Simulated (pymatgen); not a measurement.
# Diffraction lines of Eu₂Ti₂O₇

Eu₂Ti₂O₇ is cubic, space group Fd3̄m (No. 227). The X-ray powder pattern was calculated from the crystal structure from 5° to 75° for Cu Kα₁ radiation (1.5406 Å) (kinematic theory, neutral, spherical atoms, the atoms at rest). Lines under 2 % of the strongest are left out. Each line is drawn as a peak 0.28° wide.

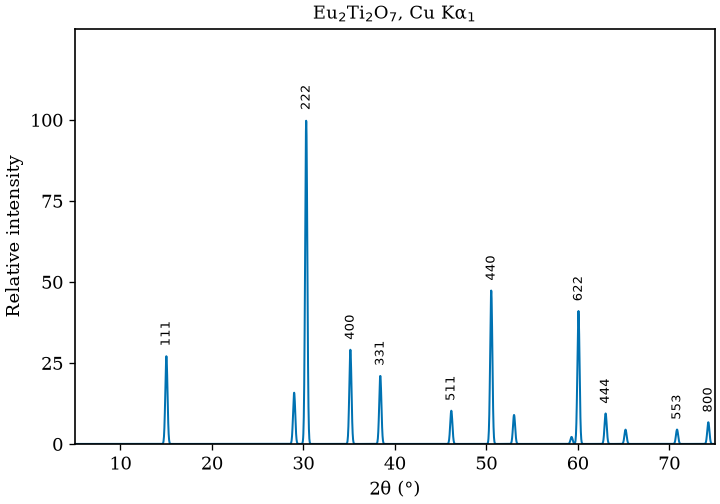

## Questions

1. Which spacing of lattice planes gives the strongest line?
2. Where would the line at 60.08° stand with Cr Kα radiation (2.291 Å)?
3. The line at 60.08° is (622). How long is the edge of the cubic cell?

## Answers

1. d = λ / (2 sin θ) = 1.5406 / (2 × sin 15.155°) = 2.946 Å; the planes are (222).
2. The spacing stays at 1.539 Å, so sin θ = 2.291 / (2 × 1.539) = 0.7443 and 2θ = 96.2°.
3. a = d√44 = 1.539 × 6.633 = 10.21 Å.

The run (pymatgen, X-ray powder pattern, Eu2Ti2O7) took 1.3 s on 1 thread of Arm Neoverse V2, shared host.
